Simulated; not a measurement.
# SrMoO₃: electron bands

SrMoO₃ in the cubic space group Pm3̄m, a = 3.953 Å. These bands were computed with PBEsol (a plane-wave cutoff of 300 eV and 8 × 8 × 8 k-points). Dots are the computed points. Zero is the Fermi level.

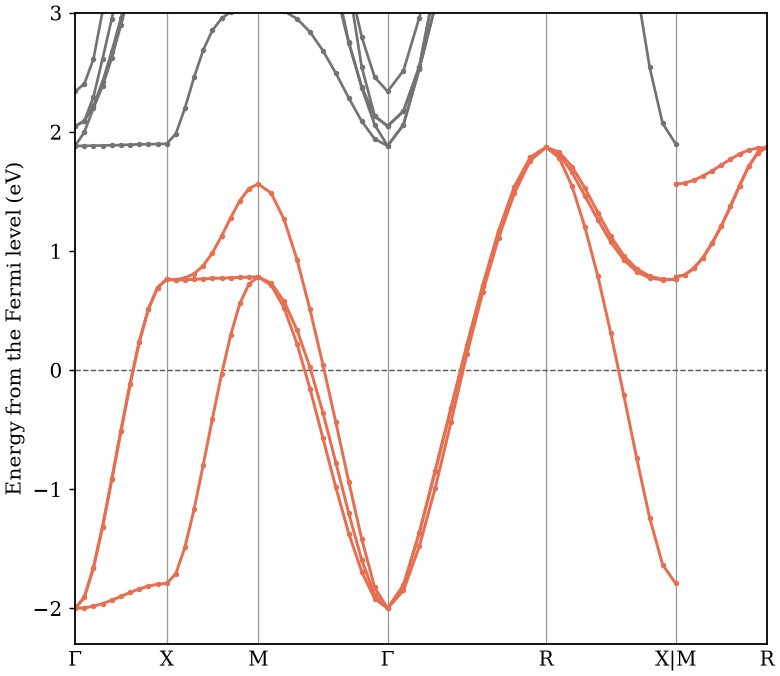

There is no gap: three bands pass through the Fermi level on the path. The lowest of them runs from −2.00 eV at Γ to 1.87 eV at R. The run leaves out spin–orbit coupling, which splits some of these bands by up to a few tenths of an eV.

Cost of the run (SCF, optical response and bands, PBEsol, SrMoO3, 5 atoms, k-mesh 8×8×8, cutoff 300 eV, dense mesh 10×10×10): 39 s of wall time on 4 threads of Intel Xeon at 2.50GHz (Skylake/Cascade Lake), shared host.
